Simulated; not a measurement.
GaAs

Input

```
crystal:
  lattice:
    - [-5.603381592, 5.603381592, -5.603381592]
    - [5.603381592, -5.603381592, -5.603381592]
    - [-5.603381592, -5.603381592, 5.603381592]
  atoms:
    - { symbol: Ga, position: [0.25, 0.75, 0.0] }
    - { symbol: Ga, position: [0.0, 0.75, 0.25] }
    - { symbol: Ga, position: [0.75, 0.75, 0.5] }
    - { symbol: Ga, position: [0.5, 0.5, 0.0] }
    - { symbol: Ga, position: [0.5, 0.75, 0.75] }
    - { symbol: Ga, position: [0.25, 0.5, 0.25] }
    - { symbol: Ga, position: [0.0, 0.5, 0.5] }
    - { symbol: Ga, position: [0.75, 0.25, 0.0] }
    - { symbol: Ga, position: [0.75, 0.5, 0.75] }
    - { symbol: Ga, position: [0.5, 0.25, 0.25] }
    - { symbol: Ga, position: [0.25, 0.25, 0.5] }
    - { symbol: Ga, position: [0.0, 0.0, 0.0] }
    - { symbol: Ga, position: [0.0, 0.25, 0.75] }
    - { symbol: Ga, position: [0.75, 0.0, 0.25] }
    - { symbol: Ga, position: [0.5, 0.0, 0.5] }
    - { symbol: Ga, position: [0.25, 0.0, 0.75] }
    - { symbol: As, position: [0.5, 0.0, 0.25] }
    - { symbol: As, position: [0.25, 1.0, 0.5] }
    - { symbol: As, position: [1.0, 1.0, 0.75] }
    - { symbol: As, position: [0.75, 0.75, 0.25] }
    - { symbol: As, position: [0.75, 1.0, 1.0] }
    - { symbol: As, position: [0.5, 0.75, 0.5] }
    - { symbol: As, position: [0.25, 0.75, 0.75] }
    - { symbol: As, position: [0.0, 0.5, 0.25] }
    - { symbol: As, position: [1.0, 0.75, 1.0] }
    - { symbol: As, position: [0.75, 0.5, 0.5] }
    - { symbol: As, position: [0.5, 0.5, 0.75] }
    - { symbol: As, position: [0.25, 0.25, 0.25] }
    - { symbol: As, position: [0.25, 0.5, 0.0] }
    - { symbol: As, position: [1.0, 0.25, 0.5] }
    - { symbol: As, position: [0.75, 0.25, 0.75] }
    - { symbol: As, position: [0.5, 0.25, 0.0] }
basis:
  ecutwfc: 420
  xc_grid: 2
kpoints:
  mp_grid: { grid: [3, 3, 3], shift: [0.0, 0.0, 0.0] }
hamiltonian:
  xc: lda
scf:
  occupations: { method: gaussian, width: 0.02 }
output:
  forces: true
  stress: true
  eigenvalues: true
  write_density: true
  write_potential: true
  elf: true
  volumetric_format: npy
```

Run with:

```sh
dft run input.yaml --threads 4 --pin off --max-ram 8192MiB --backend cpu --events-out ev --progress --plain --runs-dir out
```

Space group F-43m; a structure from a database of computed crystals, not necessarily the ambient phase.

All numbers below come from DFT LDA, scalar-relativistic, plane waves, PAW.

**Predict the valence pseudo-density and electron localisation function between the atoms.**

Ga–As (2.43 Å): ρ is about 0.49 e/Å³ halfway; the ELF peaks at about 0.80 between the atoms (a shared electron pair).

**Metal or insulator at this level of theory?**

It is gapped, with a Kohn–Sham gap of 0.49 eV on the k-point mesh (the band edges may lie off the mesh, which would make the gap smaller).

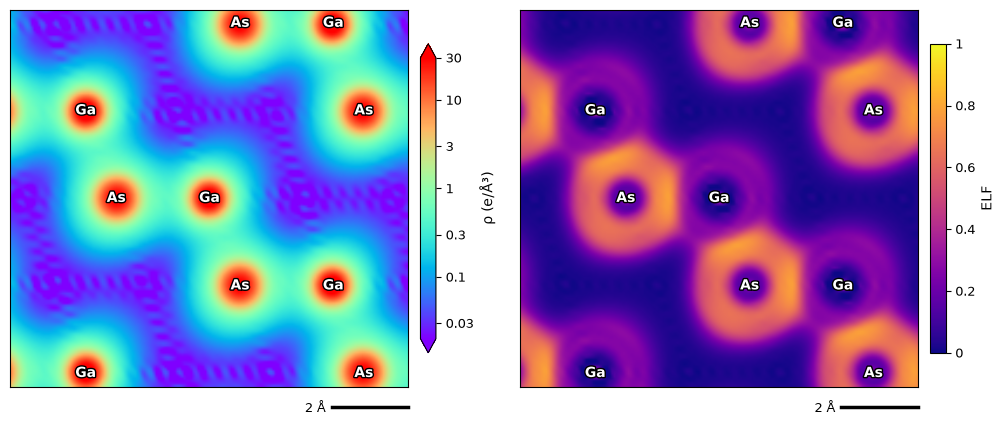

Computed valence pseudo-density and electron localisation function on the (100) plane of the calculation cell, in this order. 

The density is the valence pseudo-density of a PAW calculation; it isn't the true density close to the nuclei.

The LDA single point behind this (32 atoms in its input) took 62 s of wall time on 4 threads of Intel Xeon at 2.7 GHz, with a peak memory of 3.1 GiB. The host was shared, so the time is rough. The program was a development build.
